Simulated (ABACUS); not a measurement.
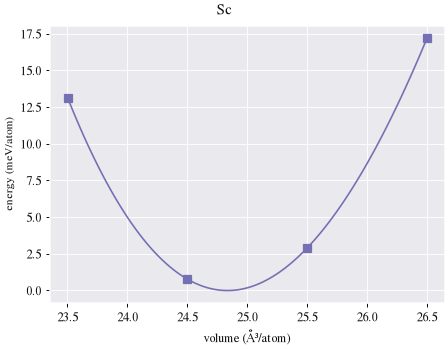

The plot gives the computed energy against volume for Sc, space group P6_3/mmc (No. 194).

Starting cell:
```
Sc
1.0
     3.30900    0.00000    0.00000
    -1.65450    2.86568    0.00000
     0.00000    0.00000    5.27330
Sc
2
Direct
  0.66667 0.33333 0.75000
  0.33333 0.66667 0.25000
```

Calculation (ABACUS 3.10.1): DFT in plane waves or numerical atomic orbitals with pseudopotentials, no spin polarisation; energies at scaled volumes of the given cell, shape and fractions fixed, counted from the fit's minimum, third-order Birch-Murnaghan fit. Level: PBE.

k mesh 8×8×5; occupations Fermi–Dirac; smearing width 0.05 eV; potentials SG15 ONCV 1.2 PBE; wave cutoff 1361 eV; density cutoff 5442 eV; program settings basis DZP.

From this curve and the settings, what does the calculation give for the pressure at the same points?

The pressure falls from 3.28 GPa at volume 23.50 Å³/atom to −3.15 GPa at 26.50 Å³/atom, and changes sign near 24.9 Å³/atom.

```json
{"volume (Å³/atom)": "23.50", "pressure (GPa)": "3.28"}
{"volume (Å³/atom)": "24.50", "pressure (GPa)": "0.75"}
{"volume (Å³/atom)": "25.50", "pressure (GPa)": "-1.37"}
{"volume (Å³/atom)": "26.50", "pressure (GPa)": "-3.15"}
```

Limits of the calculation: home made orbitals; shape and atomic fractions are frozen while scaling, which makes layered, chain and framework solids too stiff.

Timing: 5 timed runs behind this (PBE equation of state; inputs of 2 atoms) took 3.3 to 14 s of wall time each (median 3.6 s), on 4 MPI ranks of AMD EPYC 9R45 (Zen 5). Launch command: `OMP_NUM_THREADS=1 mpirun -np 4 abacus > log`. The hosts were shared with other jobs.
